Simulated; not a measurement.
## The hydrogen on a lattice site H_O in ZnO (P6_3mc) at charge +1

How does the lattice of ZnO (P6_3mc) respond to H_O at charge +1, and which states lie at the filling edge? The model is a cell of 72 host atoms with 1 O taken out and 1 H put in.

Program: an electronic-structure code. Level of theory: plane-wave PAW DFT, r2SCAN; relaxation and single points of a defect supercell at fixed charge in a uniform background. Results are calculated unless marked as measured.

## 1. The structure

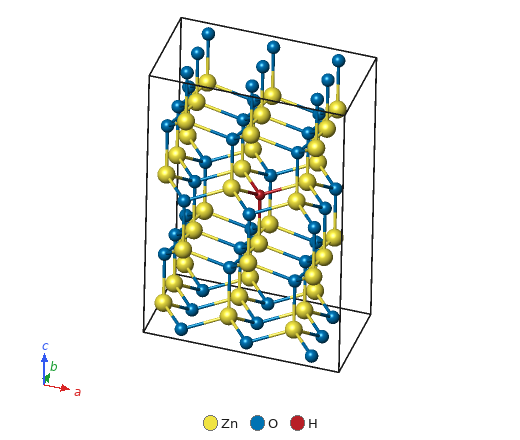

The starting structure, seen slightly off an axis (zinc yellow, oxygen blue, hydrogen red). Some periodic images of atoms are drawn too.

The cell holds 72 atoms: 36 Zn, 35 O and 1 H. Cell: a = 9.705 Å, b = 9.705 Å, c = 10.424 Å, α = 90.0°, β = 90.0°, γ = 120.0°. It derives from ZnO (space group P6_3mc). Nearest the centre at fractional (0.556, 0.444, 0.440): H35 at 0.00 Å, Zn30 at 1.97 Å, Zn62 at 1.97 Å, Zn38 at 1.97 Å, Zn33 at 1.98 Å, O32 at 3.21 Å, O28 at 3.21 Å, O64 at 3.21 Å. The cell carries charge +1.

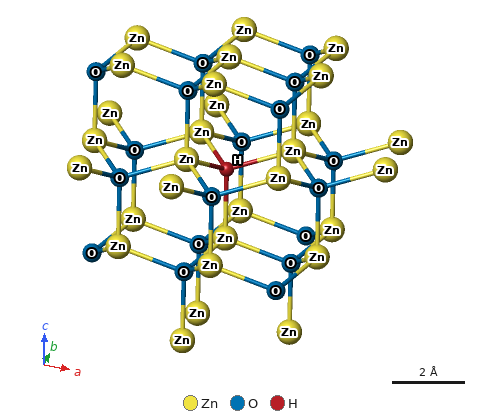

The atoms within 5 Å of the centre.

The host's dielectric constants go in as inputs: (5.30, 5.30, 5.34) for the electrons alone, (10.07, 10.07, 10.93) with the ions, from a response run on this crystal (DFPT, PBEsol) at that run's own cell.

The cell's shortest repeat is 9.7 Å.

## 2. Geometry, r2SCAN

Random displacements of about 0.05 Å break the site symmetry at the start, so that the relaxation can reach a distorted minimum if there is one. Forces are taken at one point at (¼, ¼, ¼). The cell holds 1 electron fewer than the neutral one, with a uniform background that keeps it neutral on the whole.

The input, qp1.relax/input.yaml:

```yaml
crystal:
  lattice:
    - [9.70468648, 0.0, 0.0]
    - [-4.85234324, 8.40450503, 0.0]
    - [0.0, 0.0, 10.424417]
  atoms:
    - { symbol: Zn, position: [0.22222222, 0.11111111, 0.25020876] }
    - { symbol: Zn, position: [0.11111111, 0.22222222, 0.00020876] }
    - { symbol: O, position: [0.22222222, 0.11111111, 0.43994624] }
    - { symbol: O, position: [0.11111111, 0.22222222, 0.18994624] }
    - { symbol: Zn, position: [0.22222222, 0.11111111, 0.75020876] }
    - { symbol: Zn, position: [0.11111111, 0.22222222, 0.50020876] }
    - { symbol: O, position: [0.22222222, 0.11111111, 0.93994624] }
    - { symbol: O, position: [0.11111111, 0.22222222, 0.68994624] }
    - { symbol: Zn, position: [0.22222222, 0.44444444, 0.25020876] }
    - { symbol: Zn, position: [0.11111111, 0.55555556, 0.00020876] }
    - { symbol: O, position: [0.22222222, 0.44444444, 0.43994624] }
    - { symbol: O, position: [0.11111111, 0.55555556, 0.18994624] }
    - { symbol: Zn, position: [0.22222222, 0.44444444, 0.75020876] }
    - { symbol: Zn, position: [0.11111111, 0.55555556, 0.50020876] }
    - { symbol: O, position: [0.22222222, 0.44444444, 0.93994624] }
    - { symbol: O, position: [0.11111111, 0.55555556, 0.68994624] }
    - { symbol: Zn, position: [0.22222222, 0.77777778, 0.25020876] }
    - { symbol: Zn, position: [0.11111111, 0.88888889, 0.00020876] }
    - { symbol: O, position: [0.22222222, 0.77777778, 0.43994624] }
    - { symbol: O, position: [0.11111111, 0.88888889, 0.18994624] }
    - { symbol: Zn, position: [0.22222222, 0.77777778, 0.75020876] }
    - { symbol: Zn, position: [0.11111111, 0.88888889, 0.50020876] }
    - { symbol: O, position: [0.22222222, 0.77777778, 0.93994624] }
    - { symbol: O, position: [0.11111111, 0.88888889, 0.68994624] }
    - { symbol: Zn, position: [0.55555556, 0.11111111, 0.25020876] }
    - { symbol: Zn, position: [0.44444444, 0.22222222, 0.00020876] }
    - { symbol: O, position: [0.55555556, 0.11111111, 0.43994624] }
    - { symbol: O, position: [0.44444444, 0.22222222, 0.18994624] }
    - { symbol: Zn, position: [0.55555556, 0.11111111, 0.75020876] }
    - { symbol: Zn, position: [0.44444444, 0.22222222, 0.50020876] }
    - { symbol: O, position: [0.55555556, 0.11111111, 0.93994624] }
    - { symbol: O, position: [0.44444444, 0.22222222, 0.68994624] }
    - { symbol: Zn, position: [0.55555556, 0.44444444, 0.25020876] }
    - { symbol: Zn, position: [0.44444444, 0.55555556, 0.00020876] }
    - { symbol: H, position: [0.55555556, 0.44444444, 0.43994624] }
    - { symbol: O, position: [0.44444444, 0.55555556, 0.18994624] }
    - { symbol: Zn, position: [0.55555556, 0.44444444, 0.75020876] }
    - { symbol: Zn, position: [0.44444444, 0.55555556, 0.50020876] }
    - { symbol: O, position: [0.55555556, 0.44444444, 0.93994624] }
    - { symbol: O, position: [0.44444444, 0.55555556, 0.68994624] }
    - { symbol: Zn, position: [0.55555556, 0.77777778, 0.25020876] }
    - { symbol: Zn, position: [0.44444444, 0.88888889, 0.00020876] }
    - { symbol: O, position: [0.55555556, 0.77777778, 0.43994624] }
    - { symbol: O, position: [0.44444444, 0.88888889, 0.18994624] }
    - { symbol: Zn, position: [0.55555556, 0.77777778, 0.75020876] }
    - { symbol: Zn, position: [0.44444444, 0.88888889, 0.50020876] }
    - { symbol: O, position: [0.55555556, 0.77777778, 0.93994624] }
    - { symbol: O, position: [0.44444444, 0.88888889, 0.68994624] }
    - { symbol: Zn, position: [0.88888889, 0.11111111, 0.25020876] }
    - { symbol: Zn, position: [0.77777778, 0.22222222, 0.00020876] }
    - { symbol: O, position: [0.88888889, 0.11111111, 0.43994624] }
    - { symbol: O, position: [0.77777778, 0.22222222, 0.18994624] }
    - { symbol: Zn, position: [0.88888889, 0.11111111, 0.75020876] }
    - { symbol: Zn, position: [0.77777778, 0.22222222, 0.50020876] }
    - { symbol: O, position: [0.88888889, 0.11111111, 0.93994624] }
    - { symbol: O, position: [0.77777778, 0.22222222, 0.68994624] }
    - { symbol: Zn, position: [0.88888889, 0.44444444, 0.25020876] }
    - { symbol: Zn, position: [0.77777778, 0.55555556, 0.00020876] }
    - { symbol: O, position: [0.88888889, 0.44444444, 0.43994624] }
    - { symbol: O, position: [0.77777778, 0.55555556, 0.18994624] }
    - { symbol: Zn, position: [0.88888889, 0.44444444, 0.75020876] }
    - { symbol: Zn, position: [0.77777778, 0.55555556, 0.50020876] }
    - { symbol: O, position: [0.88888889, 0.44444444, 0.93994624] }
    - { symbol: O, position: [0.77777778, 0.55555556, 0.68994624] }
    - { symbol: Zn, position: [0.88888889, 0.77777778, 0.25020876] }
    - { symbol: Zn, position: [0.77777778, 0.88888889, 0.00020876] }
    - { symbol: O, position: [0.88888889, 0.77777778, 0.43994624] }
    - { symbol: O, position: [0.77777778, 0.88888889, 0.18994624] }
    - { symbol: Zn, position: [0.88888889, 0.77777778, 0.75020876] }
    - { symbol: Zn, position: [0.77777778, 0.88888889, 0.50020876] }
    - { symbol: O, position: [0.88888889, 0.77777778, 0.93994624] }
    - { symbol: O, position: [0.77777778, 0.88888889, 0.68994624] }
  host:
    repeats: [3, 3, 2]
    atoms:
      - { symbol: Zn, position: [0.66666667, 0.33333333, 0.50041752] }
      - { symbol: Zn, position: [0.33333333, 0.66666667, 0.00041752] }
      - { symbol: O, position: [0.66666667, 0.33333333, 0.87989248] }
      - { symbol: O, position: [0.33333333, 0.66666667, 0.37989248] }
total_charge: 1
basis:
  ecutwfc: 500
  xc_grid: 2
hamiltonian:
  xc: r2scan
  pseudopotentials: { kind: paw, paw: { folder: soft_1 } }
kpoints:
  mp_grid: { grid: [1, 1, 1], shift: [0.25, 0.25, 0.25] }
scf:
  occupations: { method: fixed }
  max_iter: 60
output:
  forces: true
  charged_corrections:
    epsilon: [5.3, 5.3, 5.34]
    static_epsilon: [10.07, 10.07, 10.93]
    defect_position: [0.555556, 0.444444, 0.439946]
relax:
  f_tol: 0.02
  max_steps: 80
  random_displacement: { amplitude: 0.05, seed: 540 }
checkpoint:
  write: "../qp1.relax.run"
  compress: false
  write_wavefunctions: true
  write_every: 100000
```

The run is started by

```console
$ dft run input.yaml --threads 4 --pin off --max-ram 15073MiB --backend cpu --events-out ev --progress --plain --runs-dir out
```

Numbers of over 12 decimals in the logs are rounded to 6 here.

What it wrote:

```text
[... repeated set-up lines and file paths are left out, and long positions are rounded to six places ...]
Engine: dft, aarch64-unknown-linux-gnu
Pseudopotentials: kind: paw
Pseudopotential: Zn, paw, valence charge 12, recommended cutoff 500 eV (meta_gga), soft_1/Zn.paw
Pseudopotential: O, paw, valence charge 6, recommended cutoff 500 eV (meta_gga), soft_1/O.paw
Pseudopotential: H, paw, valence charge 1, recommended cutoff 500 eV (meta_gga), soft_1/H.paw
Functional definition: r2SCAN
  parameter k0 = 0.174
  parameter k1 = 0.065
  parameter a1 = 4.9479
  exchange = r2scan_x(k0 = k0, k1 = k1, a1 = a1)
  correlation = r2scan_c
Crystal: 72 atoms, lattice volume = 850.248 Å³
Basis set: ecut = 500 eV, 21561 PW (Γ), exchange–correlation on 144×144×160 points (8 copies of the dense FFT grid, shifted against one another)
Bands: 393, of which v1, the nominal top of the filled ones, is band 321 counted from 1 (320 counted from 0)
Symmetry: 1 space group operations
k-points: 1
Non-local potential: Zn, projectors of the file, l = 0: 2, l = 1: 2, l = 2: 3, l = 3: 1
Non-local potential: O, projectors of the file, l = 0: 2, l = 1: 2, l = 2: 1
Non-local potential: H, projectors of the file, l = 0: 2, l = 1: 1
PAW form: soft (Blöchl's): semilocal exchange-correlation on the pseudo side does not see the compensation charge
PAW frozen core: Zn, regenerated for the run's functional (the file was generated under x = pbe(κ = 0.804, μ = 0.219515), c = pbe(β = 0.066725))
PAW frozen core: O, regenerated for the run's functional (the file was generated under x = pbe(κ = 0.804, μ = 0.219515), c = pbe(β = 0.066725))
PAW one-centre angular grid: Zn, 590 points (default); XC on 160 Gauss nodes
PAW one-centre angular grid: O, 302 points (default); XC on 160 Gauss nodes
PAW one-centre angular grid: H, 302 points (default); XC on 160 Gauss nodes
Initial density: superposition of atomic densities (chi_scale 0.1, normalization cell, long waves kept (reshape's long-wave potential 0.46 eV rms))
Initial wavefunctions: pseudopotential atomic-orbital guess
Functional: x = r2scan, c = r2scan; τ floored in thin density (d = 2e-4 eV/Å³)
SCF iter   1: F=—  HF=-139691.883158 eV  |F-HF|=—  |Δ(HF+E_count)|=         —  Δρ=1.30e-1  dr2=7.59e1  dr2_τ=1.41e0  ethr=3.10e-3  ⟨swp⟩=5.0  Hψ=1431  notcnv=0  defer=69
preconditioner: auto → Resta (q_TF=auto, 2.603 Å⁻¹)  ε∞=5.8  [insulator: Δε(μ)=2.733 eV  Ē_g=14.799 eV  n_scr=242 (ndim 8)  ℏωp=32.3 eV  f_vac=0.000  ε∞_Penn≈5.8]
SCF iter   2: F=—  HF=-139671.932340 eV  |F-HF|=—  |Δ(HF+E_count)|=    2.00e1  Δρ=3.10e-2  dr2=7.23e0  dr2_τ=3.29e-1  ethr=3.10e-3  ⟨swp⟩=3.0  Hψ=726  notcnv=0  defer=69
SCF iter   3: F=—  HF=-139670.874719 eV  |F-HF|=—  |Δ(HF+E_count)|=    1.06e0  Δρ=2.18e-2  dr2=3.36e0  dr2_τ=6.77e-2  ethr=1.13e-3  ⟨swp⟩=2.0  Hψ=716  notcnv=0  defer=69
SCF iter   4: F=—  HF=-139670.877467 eV  |F-HF|=—  |Δ(HF+E_count)|=   2.75e-3  Δρ=8.78e-3  dr2=3.15e-1  dr2_τ=1.22e-2  ethr=5.24e-4  ⟨swp⟩=2.0  Hψ=619  notcnv=0  defer=69
SCF iter   5: F=—  HF=-139671.116561 eV  |F-HF|=—  |Δ(HF+E_count)|=   2.39e-1  Δρ=4.10e-3  dr2=1.25e-1  dr2_τ=7.30e-3  ethr=4.90e-5  ⟨swp⟩=3.0  Hψ=717  notcnv=0  defer=70
SCF iter   6: F=—  HF=-139671.079280 eV  |F-HF|=—  |Δ(HF+E_count)|=   3.73e-2  Δρ=1.66e-3  dr2=1.28e-2  dr2_τ=1.08e-4  ethr=1.95e-5  ⟨swp⟩=2.0  Hψ=649  notcnv=0  defer=70
SCF iter   7: F=—  HF=-139671.083674 eV  |F-HF|=—  |Δ(HF+E_count)|=   4.39e-3  Δρ=7.51e-4  dr2=2.91e-3  dr2_τ=1.83e-4  ethr=2.00e-6  ⟨swp⟩=2.0  Hψ=653  notcnv=0  defer=70
SCF iter   8: F=—  HF=-139671.083503 eV  |F-HF|=—  |Δ(HF+E_count)|=   1.71e-4  Δρ=3.34e-4  dr2=5.49e-4  dr2_τ=1.10e-5  ethr=4.54e-7  ⟨swp⟩=2.0  Hψ=618  notcnv=0  defer=70
SCF iter   9: F=—  HF=-139671.083466 eV  |F-HF|=—  |Δ(HF+E_count)|=   3.70e-5  Δρ=5.20e-5  dr2=2.09e-5  dr2_τ=1.05e-6  ethr=8.55e-8  ⟨swp⟩=2.0  Hψ=642  notcnv=0  defer=70
SCF iter  10: F=-139671.083463 eV  HF=-139671.083472 eV  |F-HF|=9.19e-6  |Δ(HF+E_count)|=   5.84e-6  Δρ=4.01e-5  dr2=9.53e-6  dr2_τ=9.66e-7  ethr=1.56e-9  ⟨swp⟩=4.0  Hψ=1325  notcnv=0
SCF 1 converged in 10 iterations: F = -139671.083463 eV  dr2 = 9.53e-6
  greatest PAW one-centre occupation: 0.988 electrons in one spin orbital (limit 2), on the Zn atom at site 29 (counted from 0), in its partial waves of l = 2
relax step   1: F+E_penalty+E_count = -139671.08346264 eV  Δ(F+E_penalty+E_count) = +0.000e0 eV  max|allowed force component| = 1.522e0 eV/Å  Δτ_max = 0.0000 Å  (10 SCF iters, dr2 threshold 1.00e-5 eV, accepted)
[... the SCF cycles and remarks between the steps are left out from here to the last step ...]
relax step   2: F+E_penalty+E_count = -139671.93875078 eV  Δ(F+E_penalty+E_count) = -8.553e-1 eV  max|allowed force component| = 8.931e-1 eV/Å  Δτ_max = 0.0512 Å  (6 SCF iters, dr2 threshold 1.00e-4 eV, accepted)
relax step   3: F+E_penalty+E_count = -139672.43561037 eV  Δ(F+E_penalty+E_count) = -4.969e-1 eV  max|allowed force component| = 1.479e-1 eV/Å  Δτ_max = 0.0553 Å  (7 SCF iters, dr2 threshold 4.99e-5 eV, accepted)
relax step   4: F+E_penalty+E_count = -139672.44751149 eV  Δ(F+E_penalty+E_count) = -1.190e-2 eV  max|allowed force component| = 3.561e-2 eV/Å  Δτ_max = 0.0304 Å  (7 SCF iters, dr2 threshold 1.37e-6 eV, accepted)
SCF iter   1: F=—  HF=-139672.446709 eV  |F-HF|=—  |Δ(HF+E_count)|=         —  Δρ=5.62e-4  dr2=1.29e-3  dr2_τ=5.93e-3  ethr=2.02e-6  ⟨swp⟩=5.0  Hψ=889  notcnv=0  defer=70
SCF iter   2: F=—  HF=-139672.447962 eV  |F-HF|=—  |Δ(HF+E_count)|=   1.25e-3  Δρ=2.99e-4  dr2=3.21e-4  dr2_τ=8.02e-6  ethr=2.01e-7  ⟨swp⟩=2.0  Hψ=751  notcnv=0  defer=70
SCF iter   3: F=—  HF=-139672.447937 eV  |F-HF|=—  |Δ(HF+E_count)|=   2.52e-5  Δρ=6.57e-5  dr2=2.48e-5  dr2_τ=2.17e-6  ethr=5.00e-8  ⟨swp⟩=2.0  Hψ=603  notcnv=0  defer=68
SCF iter   4: F=—  HF=-139672.448634 eV  |F-HF|=—  |Δ(HF+E_count)|=   6.97e-4  Δρ=3.14e-5  dr2=4.99e-6  dr2_τ=3.57e-7  ethr=3.87e-9  ⟨swp⟩=2.0  Hψ=648  notcnv=0  defer=66
SCF iter   5: F=—  HF=-139672.448633 eV  |F-HF|=—  |Δ(HF+E_count)|=   1.35e-6  Δρ=9.78e-6  dr2=8.21e-7  dr2_τ=2.43e-8  ethr=7.77e-10  ⟨swp⟩=2.0  Hψ=613  notcnv=0  defer=66
SCF iter   6: F=—  HF=-139672.448633 eV  |F-HF|=—  |Δ(HF+E_count)|=   1.96e-7  Δρ=6.18e-6  dr2=2.73e-7  dr2_τ=2.45e-8  ethr=1.28e-10  ⟨swp⟩=2.0  Hψ=648  notcnv=0  defer=66
SCF iter   7: F=-139672.448633 eV  HF=-139672.448633 eV  |F-HF|=1.51e-9  |Δ(HF+E_count)|=   4.69e-8  Δρ=1.29e-6  dr2=1.06e-8  dr2_τ=3.39e-10  ethr=1.56e-11  ⟨swp⟩=4.0  Hψ=1325  notcnv=0
SCF 5 converged in 7 iterations: F = -139672.448633 eV  dr2 = 1.06e-8
relax step   5: F+E_penalty+E_count = -139672.44863319 eV  Δ(F+E_penalty+E_count) = -1.122e-3 eV  max|allowed force component| = 1.626e-2 eV/Å  Δτ_max = 0.0093 Å  (7 SCF iters, accepted)
NSCF: frozen V_eff on 1 k-points
the band table was solved once a step of the walk had ended and its energy, with any forces and stress, was formed, with the checks that follow a solve (1544 applications of the Hamiltonian). They found nothing against the state; [...]
iter 1 solved again at ethr=1.66e-12 eV; its pass at ethr=3.10e-3 eV (dr2=1.06e-8 eV) is discarded
SCF iter   1: F=—  HF=-139672.448633 eV  |F-HF|=—  |Δ(HF+E_count)|=         —  Δρ=1.29e-6  dr2=1.06e-8  dr2_τ=3.39e-10  ethr=1.66e-12  ⟨swp⟩=2.0  Hψ=1388  notcnv=0
SCF iter   2: F=-139672.448633 eV  HF=-139672.448633 eV  |F-HF|=1.75e-10  |Δ(HF+E_count)|=   2.50e-9  Δρ=7.43e-7  dr2=4.82e-9  dr2_τ=1.05e-10  ethr=1.65e-12  ⟨swp⟩=2.0  Hψ=718  notcnv=0
SCF 6 converged in 2 iterations: F = -139672.448633 eV  dr2 = 4.82e-9
NSCF: frozen V_eff on 1 k-points
the band table was solved once a step of the walk had ended and its energy, with any forces and stress, was formed, with the checks that follow a solve (1114 applications of the Hamiltonian). They found nothing against the state; [...]
SCF converged after 2 iterations
Free energy (F): -139672.448633 eV
Harris-Foulkes:  -139672.448633 eV  (|F-HF|=1.75e-10)
Internal energy: -139672.448633 eV  (E = F + TS)
E sigma→0 (E₀):  -139672.448633 eV
Fermi energy:    6.648281 eV
--- Per-component energies (eV) ---
  E_band       = 813.588918
  E_kinetic    = 11166.183829
  E_local      = -80174.973279  (includes V_loc(G=0)·N_el)
  E_nonlocal   = 31750.402150
  E_hartree    = 30272.968278
  E_xc         = -4972.392073
  E_vxc        = -5381.150962  (∫ρ·V_xc dr)
  E_paw        = -74834.013205  (= ΣΔE_a)
  E_vpaw       = -17409.054063  (= ΣTr[D̂ρ^β])
  E_aug_tail   = 0.011504  (compensation charges beyond the density's cutoff)
  E_vtau       = 316.233780  (kinetic-family band-sum trace: ∫τ·v_τ [+ j·A + Jᵃ·Aᵃ] dr)
  E_ewald      = -52872.943690
  E_core_change = -7.692147  (= ΣΔE_core)
  E_smearing   = -0.000000  (= −TS)
  E_closure    = 0.000000  (closes the sum)
  E_deformation_potential = 14.049219  (in the stress; not in F)
  Σ components = -139672.448633   (vs F -139672.448633, Δ=0.00e0)
--- Forces (eV/Å), atoms counted from 1 ---
  atom   1  Zn     0.00203648     0.00189028     0.00053934
  atom   2  Zn    -0.00463093    -0.00702894    -0.00191040
  [... 25 atoms left out ...]
  atom  28  O     -0.00051894    -0.00098093    -0.00058527
  [... 1 atom left out ...]
  atom  30  Zn     0.00258496    -0.00012831    -0.00769053
  [... 1 atom left out ...]
  atom  32  O      0.00231621     0.00339640    -0.00233219
  atom  33  Zn    -0.00471304    -0.00271258    -0.00620655
  [... 1 atom left out ...]
  atom  35  H     -0.00809369     0.00025727     0.00679507
  [... 2 atoms left out ...]
  atom  38  Zn     0.01628738    -0.00728658    -0.00177551
  [... 1 atom left out ...]
  atom  40  O     -0.00260111     0.00034394    -0.00277060
  [... 19 atoms left out ...]
  atom  60  O     -0.00063779    -0.00146379     0.00268585
  [... 1 atom left out ...]
  atom  62  Zn     0.00769489     0.00017048    -0.00027841
  [... 1 atom left out ...]
  atom  64  O     -0.00055908     0.00065719    -0.00765386
  [... 8 atoms left out ...]
  max |Σ_I F_I| component: 3.73e-2 eV/Å
--- Charged-cell corrections in eV (Makov–Payne, q = +1.000 e, ε = [10.070, 10.070, 10.930]) ---
  F (periodic)     = -139672.448633  (uncorrected; the corrections below are reported, never added to it)
  E_corr1          = +0.209311  (monopole, q²α_M/2ε̄L, of the cell on which ε is isotropic)
  F Makov-Payne    = -139672.239322  (F + E_corr1; no measured alignment; for a localised charge, not one spread in a band: unchecked)
  no potential alignment in this run, which stands beside a crystal: run the host's input off dft write-host-input, and read the two finished runs by dft place-levels (neither reads a slab, a wire or a sheet, whose cell leaves a vacuum)
--- Band table (eV) ---
  k-point 0: bands = ["-12.1564", "-12.0454", "-12.0303", "-11.9840", [... 385 left out ...] "17.4692", "17.6083", "17.7419", "17.7759"]
--- Relaxed structure (5 steps of the walk, 5 accepted, 0 SCFs on fresh bases) ---
  F+E_penalty+E_count = -139672.44863319 eV   max|allowed force component| = 1.626e-2 eV/Å
  atoms:
    - { symbol: Zn, position: [0.219865, 0.109886, 0.248730] }
    - { symbol: Zn, position: [0.110359, 0.222526, -0.001044] }
    [... 25 atoms left out ...]
    - { symbol: O, position: [0.444713, 0.223566, 0.193323] }
    [... 1 atom left out ...]
    - { symbol: Zn, position: [0.438892, 0.212102, 0.502945] }
    [... 1 atom left out ...]
    - { symbol: O, position: [0.445286, 0.224354, 0.688341] }
    - { symbol: Zn, position: [0.555562, 0.444861, 0.241477] }
    [... 1 atom left out ...]
    - { symbol: H, position: [0.556522, 0.447836, 0.442029] }
    [... 2 atoms left out ...]
    - { symbol: Zn, position: [0.441918, 0.558188, 0.501165] }
    [... 1 atom left out ...]
    - { symbol: O, position: [0.445689, 0.554325, 0.687553] }
    [... 19 atoms left out ...]
    - { symbol: O, position: [0.776630, 0.554749, 0.192930] }
    [... 1 atom left out ...]
    - { symbol: Zn, position: [0.781854, 0.558040, 0.501240] }
    [... 1 atom left out ...]
    - { symbol: O, position: [0.774979, 0.554025, 0.687624] }
    [... 8 atoms left out ...]
```

Wall time 2.6 min (4 threads of Arm Neoverse V2, shared host); peak memory 2.8 GiB; 10 min of CPU time.

(Part 1 of 2 ends here.)

[Logs are printed without paths, hosts, clocks, repeated set-up lines and the standing remarks that a program may print on its own settings, such as how far it seeks lower states.]

[Hosts, paths, dates, database ids (printed as entryN), source tags and the programs' standing remarks are cut or masked in the printed files.]

[A defect's name tells the site on which it was built; relaxed atoms can leave that site.]

[For some hosts the program warned that the k-mesh of the response run may be too coarse for force constants and the static dielectric constant; such warnings are not shown here.]
